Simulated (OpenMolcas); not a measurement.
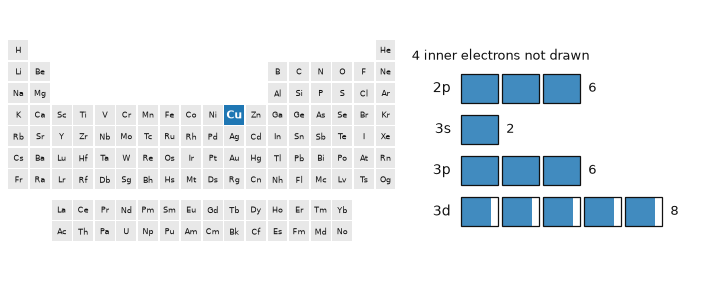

Fig. 1: Left, the place of copper in the periodic table; right, the outer shells of the leading configuration of the lowest level: a box for each of the 2l + 1 orbitals, shaded by the share of the shell that is filled, with the electron count at the right.

## Run report: Cu³⁺, multiconfigurational calculation

Cu³⁺, among 8 point charges of −1.6 e at 2.03 Å, cube (Oh), whose field is part of the energies. Computed at this level: state-averaged CASSCF, active space 8 electrons in the shell 3d, basis ANO-RCC-VTZP, DKH2 scalar Hamiltonian, spin-orbit coupling by RASSI with atomic mean-field integrals (OpenMolcas).

Log (extracts):
```
--- SEWARD ---
Basis set label: CU.ANO-RCC...6S5P3D2F1G.

      Electronic valence basis set:
      ------------------
      Associated Effective Charge  29.000000 au
      Associated Actual Charge     29.000000 au
      Nuclear Model: Point charge

      Shell  nPrim  nBasis  Cartesian Spherical Contaminant
         s      21       6        X
         p      15       5        X
         d      10       3                 X
         f       6       2                 X
         g       4       1                 X
                  Relativistic Douglas-Kroll-Hess integrals:
                    - DKH order of Hamiltonian: 2
                    - DKH order of Properties : 0
                  Atomic mean-field integrals
--- RASSCF ---
Wave function specifications:
      -----------------------------

      Number of closed shell electrons          18
      Number of electrons in active shells       8
      Max number of holes in RAS1 space          0
      Max nr of electrons in RAS3 space          0
      Number of inactive orbitals                9
      Number of active orbitals                  5
      Number of secondary orbitals              45
      Spin quantum number                      1.0
      State symmetry                             1
Orbital specifications:
      -----------------------

      Symmetry species                           1   2
                                                ag  au
      Frozen orbitals                            0   0
      Inactive orbitals                          3   6
      Active orbitals                            5   0
      RAS1 orbitals                              0   0
      RAS2 orbitals                              5   0
      RAS3 orbitals                              0   0
      Secondary orbitals                        22  23
      Deleted orbitals                           0   0
      Number of basis functions                 30  29
      Number of CSFs                            10
      Number of root(s) required                10
      Iter CI   SX   CI       RASSCF       Energy    max ROT     max BLB   max BLB  Level Ln srch  Step   QN
          iter iter root      energy       change     param      element    value   shift minimum  type update
 Nr of preliminary CI iterations:   1
      Total energies have been shifted. Add                -1000.00 au
        1   1    9    0  -660.48223130    0.00E+00  -1.55E-01*   7  15 1  7.53E-01*  0.00   0.00    SX    NO
        2   1   10    0  -660.84620047   -3.64E-01*  5.23E-02    6  12 2  4.62E-01*  0.17   0.00    SX    NO
        3   1   10    0  -660.91822126   -7.20E-02*  5.08E-02    5  11 2 -2.52E-01*  0.00   0.00    SX    NO
        4   1   10    0  -660.93928088   -2.11E-02*  3.69E-02    4  10 2  1.96E-01*  0.08   0.00    SX    NO
        5   1   10    0  -660.95105929   -1.18E-02* -1.46E-02    4  10 2 -1.44E-01*  0.00   0.58    LS   YES
        6   1    9    0  -660.96538519   -1.43E-02*  1.44E-03    5  11 2 -8.85E-03*  0.00   1.07    QN   YES
        7   1    7    0  -660.96545651   -7.13E-05* -3.74E-05    5  11 2  2.77E-04*  0.00   0.98    QN   YES
        8   1    5    0  -660.96545656   -4.27E-08*  2.95E-06    3  11 1 -2.00E-05   0.00   1.04    QN   YES
        9   1    4    0  -660.96545656   -3.48E-10   7.32E-07    4  12 1  2.86E-06   0.00   1.15    QN   YES
      Convergence after  9 iterations
       10   1    4    0  -660.96545656   -7.96E-12   7.32E-07    6  12 2 -1.69E-07   0.00   1.15    QN   YES
      Natural orbitals and occupation numbers for root  1
      sym 1:   1.820755   1.179245   2.000000   1.179245   1.820755
      Natural orbitals and occupation numbers for root  2
      sym 1:   1.101867   1.898133   2.000000   1.101867   1.898133
      Natural orbitals and occupation numbers for root  3
      sym 1:   1.102993   1.102993   1.897007   1.897007   2.000000
::    RASSCF root number  1 Total energy:  -1660.99984901
::    RASSCF root number  2 Total energy:  -1660.99984901
::    RASSCF root number  3 Total energy:  -1660.99984901
::    RASSCF root number  4 Total energy:  -1660.99492625
::    RASSCF root number  5 Total energy:  -1660.99492625
::    RASSCF root number  6 Total energy:  -1660.99492625
::    RASSCF root number  7 Total energy:  -1660.98878983
::    RASSCF root number  8 Total energy:  -1660.89381665
::    RASSCF root number  9 Total energy:  -1660.89381665
::    RASSCF root number 10 Total energy:  -1660.89381665
--- RASSCF ---
Wave function specifications:
      -----------------------------

      Number of closed shell electrons          18
      Number of electrons in active shells       8
      Max number of holes in RAS1 space          0
      Max nr of electrons in RAS3 space          0
      Number of inactive orbitals                9
      Number of active orbitals                  5
      Number of secondary orbitals              45
      Spin quantum number                      0.0
      State symmetry                             1
Orbital specifications:
      -----------------------

      Symmetry species                           1   2
                                                ag  au
      Frozen orbitals                            0   0
      Inactive orbitals                          3   6
      Active orbitals                            5   0
      RAS1 orbitals                              0   0
      RAS2 orbitals                              5   0
      RAS3 orbitals                              0   0
      Secondary orbitals                        22  23
      Deleted orbitals                           0   0
      Number of basis functions                 30  29
      Number of CSFs                            15
      Number of root(s) required                15
      Iter CI   SX   CI       RASSCF       Energy    max ROT     max BLB   max BLB  Level Ln srch  Step   QN
          iter iter root      energy       change     param      element    value   shift minimum  type update
 Nr of preliminary CI iterations:   1
      Total energies have been shifted. Add                -1000.00 au
        1   1    6    0  -660.86644614    0.00E+00  -3.46E-03    4  12 1 -1.13E-02*  0.00   0.00    SX    NO
        2   1    9    0  -660.86654661   -1.00E-04*  1.39E-03    6  10 2 -8.69E-03*  0.00   0.00    SX    NO
        3   1    9    0  -660.86656177   -1.52E-05*  1.23E-03    6  10 2  5.66E-03*  0.00   0.00    SX    NO
        4   1    8    0  -660.86657069   -8.92E-06*  9.61E-04    6  10 2 -4.72E-03*  0.00   0.00    SX    NO
        5   1    8    0  -660.86657638   -5.68E-06* -4.26E-04    6  10 2  3.73E-03*  0.00   0.56    LS   YES
        6   1    5    0  -660.86658633   -9.95E-06* -2.37E-06    3  11 1  1.59E-05   0.00   1.00    QN   YES
        7   1    3    0  -660.86658633   -2.85E-10   3.59E-07    3  11 1  4.00E-06   0.00   1.17    QN   YES
      Convergence after  7 iterations
        8   1    3    0  -660.86658633   -8.64E-12   3.59E-07    3  11 1 -2.14E-07   0.00   1.17    QN   YES
      Natural orbitals and occupation numbers for root  1
      sym 1:   1.481417   1.425291   1.497268   1.597358   1.998666
      Natural orbitals and occupation numbers for root  2
      sym 1:   1.999587   1.475302   1.512629   1.439771   1.572711
      Natural orbitals and occupation numbers for root  3
      sym 1:   1.443315   1.467106   1.999787   1.524173   1.565620
::    RASSCF root number  1 Total energy:  -1660.91278136
::    RASSCF root number  2 Total energy:  -1660.91278136
::    RASSCF root number  3 Total energy:  -1660.91278136
::    RASSCF root number  4 Total energy:  -1660.90992034
::    RASSCF root number  5 Total energy:  -1660.90992034
::    RASSCF root number  6 Total energy:  -1660.86560403
::    RASSCF root number  7 Total energy:  -1660.86560403
::    RASSCF root number  8 Total energy:  -1660.86560403
::    RASSCF root number  9 Total energy:  -1660.86271597
::    RASSCF root number 10 Total energy:  -1660.86271597
::    RASSCF root number 11 Total energy:  -1660.86258670
::    RASSCF root number 12 Total energy:  -1660.86258670
::    RASSCF root number 13 Total energy:  -1660.86258670
::    RASSCF root number 14 Total energy:  -1660.86159780
::    RASSCF root number 15 Total energy:  -1660.66900832
--- RASSI ---
SPIN-FREE ENERGIES:
  (Shifted by EMIN (a.u.) =      -1660.9998490144)

 SF State       Relative EMIN(au)   Rel lowest level(eV)    D:o, cm**(-1)      L_eff

     1             0.0000000000        0.0000000000              0.0000         3.0
     2             0.0000000000        0.0000000000              0.0000         3.0
     3             0.0000000000        0.0000000000              0.0000         3.0
     4             0.0049227672        0.1339553184           1080.4225         3.0
     5             0.0049227672        0.1339553184           1080.4225         3.0
     6             0.0049227672        0.1339553184           1080.4225         3.0
     7             0.0110591855        0.3009357694           2427.2107         3.0
    11             0.0870676513        2.3692314880          19109.1407         2.0
    12             0.0870676513        2.3692314880          19109.1407         2.0
    13             0.0870676513        2.3692314880          19109.1407         2.0
    14             0.0899286720        2.4470838284          19737.0621         2.0
    15             0.0899286720        2.4470838284          19737.0621         2.0
    10             0.1060323664        2.8852876779          23271.4145         1.0
     8             0.1060323664        2.8852876779          23271.4145         1.0
     9             0.1060323664        2.8852876779          23271.4145         1.0
    16             0.1342449872        3.6529921977          29463.3691         4.0
    17             0.1342449872        3.6529921977          29463.3691         4.0
    18             0.1342449872        3.6529921977          29463.3691         4.0
    19             0.1371330442        3.7315802331          30097.2243         4.0
    20             0.1371330442        3.7315802331          30097.2243         4.0
    21             0.1372623194        3.7350979889          30125.5969         4.0
    22             0.1372623194        3.7350979889          30125.5969         4.0
    23             0.1372623194        3.7350979889          30125.5969         4.0
    24             0.1382512158        3.7620072318          30342.6346         4.0
    25             0.3308406904        9.0026338117          72611.1386         0.0
     Dipole printing threshold changed to   1.00000000E+00
Eigenvalues of complex Hamiltonian:
   -----------------------------------
  (Shifted by EMIN (a.u.) =      -1660.9998490144)

 SO State       Relative EMIN(au)   Rel lowest level(eV)    D:o, cm**(-1)     J-value

     1            -0.0062463834        0.0000000000              0.0000         3.2
     2            -0.0049633988        0.0349117907            281.5826         2.3
     3            -0.0049633988        0.0349117907            281.5826         3.5
     4            -0.0049633988        0.0349117908            281.5826         3.5
     5            -0.0035110208        0.0744330084            600.3427         3.5
     6            -0.0035110208        0.0744330084            600.3427         2.8
     7            -0.0009440393        0.1442841339           1163.7300         3.3
     8            -0.0009440393        0.1442841338           1163.7300         2.9
     9            -0.0009440393        0.1442841338           1163.7300         2.9
    10             0.0055458623        0.3208833545           2588.0988         2.4
    11             0.0055458623        0.3208833545           2588.0988         2.4
    12             0.0055458623        0.3208833545           2588.0988         2.4
    13             0.0056786564        0.3244968646           2617.2437         2.1
    14             0.0056786564        0.3244968646           2617.2437         2.1
    15             0.0056786564        0.3244968646           2617.2437         2.9
    16             0.0069718661        0.3596868926           2901.0704         2.4
    17             0.0098770243        0.4387402760           3538.6790         1.3
    18             0.0098770243        0.4387402760           3538.6790         1.9
    19             0.0147927799        0.5725047999           4617.5626         2.0
    20             0.0147927799        0.5725047999           4617.5626         1.5
    21             0.0147927799        0.5725047999           4617.5626         2.0
    22             0.0857692697        2.5038734782          20195.1016         1.8
    23             0.0857692697        2.5038734782          20195.1016         1.8
    24             0.0857692697        2.5038734781          20195.1016         1.1
    25             0.0881465237        2.5685618549          20716.8485         1.9
    26             0.0881465237        2.5685618549          20716.8485         1.2
    27             0.1058384379        3.0499833651          24599.7748         1.8
    28             0.1058384379        3.0499833651          24599.7748         1.0
    29             0.1058384379        3.0499833651          24599.7748         1.8
    30             0.1062357404        3.0607945166          24686.9727         2.0
    31             0.1062357404        3.0607945166          24686.9727         1.0
    32             0.1080728343        3.1107843882          25090.1682         0.6
    33             0.1080728343        3.1107843882          25090.1682         1.0
    34             0.1080728343        3.1107843882          25090.1682         0.6
    35             0.1096615134        3.1540145508          25438.8429         0.0
    36             0.1343737460        3.8264686565          30862.5511         3.0
    37             0.1343737460        3.8264686565          30862.5511         3.1
    38             0.1343737460        3.8264686565          30862.5511         3.4
    39             0.1372685823        3.9052411644          31497.8942         2.8
    40             0.1372685823        3.9052411644          31497.8942         3.5
    41             0.1373802622        3.9082801297          31522.4051         1.6
Weights of the five most important spin-orbit-free states for each spin-orbit state.

 SO State  Total energy (au)           Spin-free states, spin, and weights
 -------------------------------------------------------------------------------------------------------
    1        -0.006246       3 1.0  0.3331    2 1.0  0.3331    1 1.0  0.3331   24 0.0  0.0008   10 1.0  0.0000
    2        -0.004963       2 1.0  0.3935    3 1.0  0.3514    5 1.0  0.0903    1 1.0  0.0830    4 1.0  0.0728
    3        -0.004963       1 1.0  0.3858    3 1.0  0.2215    2 1.0  0.2206    6 1.0  0.0932    5 1.0  0.0704
    4        -0.004963       1 1.0  0.3591    3 1.0  0.2550    2 1.0  0.2138    4 1.0  0.0909    6 1.0  0.0698
    5        -0.003511       3 1.0  0.2953    6 1.0  0.2560    2 1.0  0.2276    4 1.0  0.1203    5 1.0  0.0888
    6        -0.003511       1 1.0  0.3450    5 1.0  0.2212    4 1.0  0.1898    2 1.0  0.1284    3 1.0  0.0606
    7        -0.000944       2 1.0  0.2227    3 1.0  0.2203    4 1.0  0.2191    5 1.0  0.1911    7 1.0  0.1073
    8        -0.000944       1 1.0  0.2231    3 1.0  0.2218    6 1.0  0.2006    5 1.0  0.1294    4 1.0  0.1142
    9        -0.000944       2 1.0  0.2222    1 1.0  0.2199    6 1.0  0.2096    5 1.0  0.1237    4 1.0  0.1108
   10         0.005546       3 1.0  0.2604    2 1.0  0.2600    7 1.0  0.2419    4 1.0  0.1126    5 1.0  0.1027
   11         0.005546       1 1.0  0.2595    7 1.0  0.2419    3 1.0  0.1367    2 1.0  0.1262    5 1.0  0.1169
   12         0.005546       1 1.0  0.2609    7 1.0  0.2419    2 1.0  0.1362    3 1.0  0.1253    4 1.0  0.1165
```

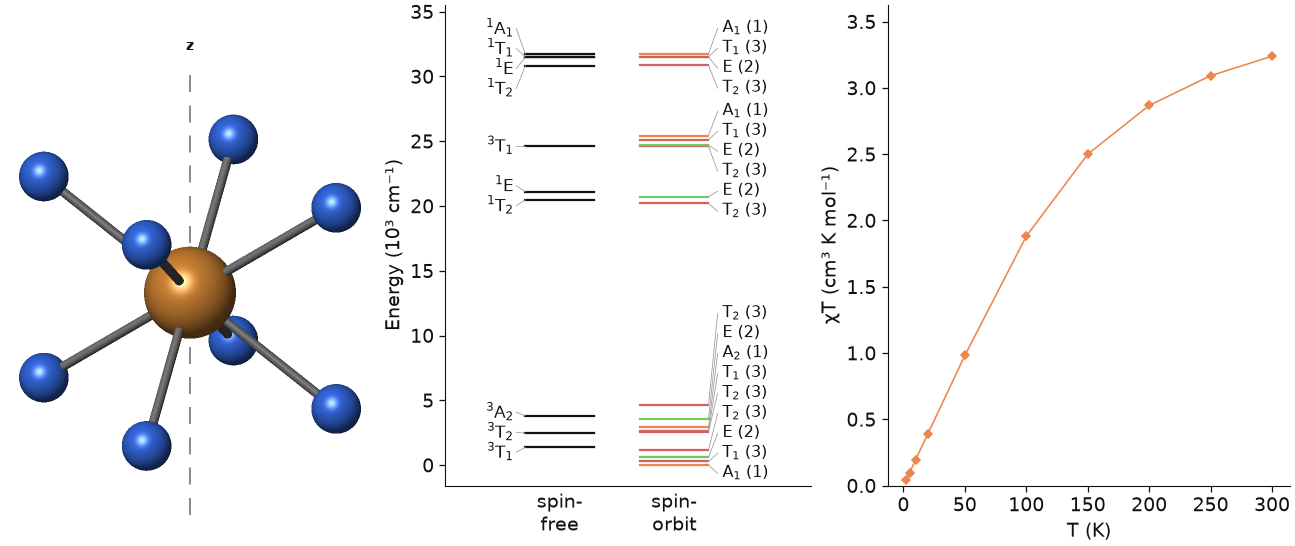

Fig. 2: Cu³⁺ (3d⁸) among 8 point charges of −1.6 e at 2.03 Å, arranged as: cube (Oh), with its levels and susceptibility. Labels give the representation in O, Td, D4 or D3 as the site allows (double group for half-integer spin) where it could be assigned and, in brackets, the degeneracy; spin-free states, where drawn, share the zero of the spin-orbit levels. Powder susceptibility by Van Vleck's formula. The ground level is A₁, non-degenerate, 100 % from states of spin multiplicity 3. The next level lies at 282 cm⁻¹ (T₁). The lowest spin-free state is ³T₁, from the free-ion F term; of the same spin there follow at 1,080 cm⁻¹ (³T₂), 2,430 cm⁻¹ (³A₂) and 23,300 cm⁻¹ (³T₁) above it. A ligand-field fit to the spin-free states gives |10Dq| = 1,310 cm⁻¹, B = 1,490 and C = 5,570 cm⁻¹ (rms misfit 20 cm⁻¹). χT is 0.0393 cm³ K mol⁻¹ at 2 K and 3.24 at 300 K, an effective moment of 5.09 μB.

Input:
```
&GATEWAY
Coord
1

Cu 0.0 0.0 0.0
Basis=ANO-RCC-VTZP
Group=XYZ
NoMove
AngMom=0.0 0.0 0.0
AMFI
XField
4 Angstrom 0
1.172021 1.172021 1.172021 -1.600000
1.172021 1.172021 -1.172021 -1.600000
1.172021 -1.172021 1.172021 -1.600000
1.172021 -1.172021 -1.172021 -1.600000
&SEWARD
&RASSCF
FileOrb=start.orb
Symmetry=1
Spin=3
nActEl=8 0 0
Inactive=3 6
Ras2=5 0
CIRoot=10 10 1
SDav=10
CIMx=300
Iter=120 100
PrWF=0.3
OrbListing=Nothing
MaxOrb=0
>>> COPY $Project.JobIph JOB001
&RASSCF
FileOrb=start.orb
Symmetry=1
Spin=1
nActEl=8 0 0
Inactive=3 6
Ras2=5 0
CIRoot=15 15 1
SDav=15
CIMx=300
Iter=120 100
PrWF=0.3
OrbListing=Nothing
MaxOrb=0
>>> COPY $Project.JobIph JOB002
&RASSI
NrOfJobIphs=2 10 15
1 2 3 4 5 6 7 8 9 10
1 2 3 4 5 6 7 8 9 10 11 12 13 14 15
IphNames
JOB001
JOB002
EJob
SpinOrbit
DIPRint=1.0
SOCoupling=1000.0
Subsets=2
Property=9
'ANGMOM' 1 'ANGMOM' 2 'ANGMOM' 3 'MLTPL  1' 1 'MLTPL  1' 2 'MLTPL  1' 3
'AMFI' 1 'AMFI' 2 'AMFI' 3
SOProperty=3
'ANGMOM' 1 'ANGMOM' 2 'ANGMOM' 3
```

The file start.orb holds starting orbitals from an earlier step. A driver script formed the levels outside the program, from RASSI's spin-orbit matrix and the active-space energies, averaged over the components of each term or state.

Results in brief:

```
                                 quantity                      value
                                  outcome                  converged
      energy of the lowest spin-free term        −1660.99985 hartree
    energy of the lowest spin-orbit level        −1661.00610 hartree
largest spread among components of a term                   0.0 cm⁻¹
                                 hardware  1 CPU thread, shared host
                                wall time                      3.5 s
```

Notes:

Without dynamic correlation the splittings between terms come out too large, often by 20 to 50 %. Caveats: point charges lack covalency, field too small at true ligand charges.
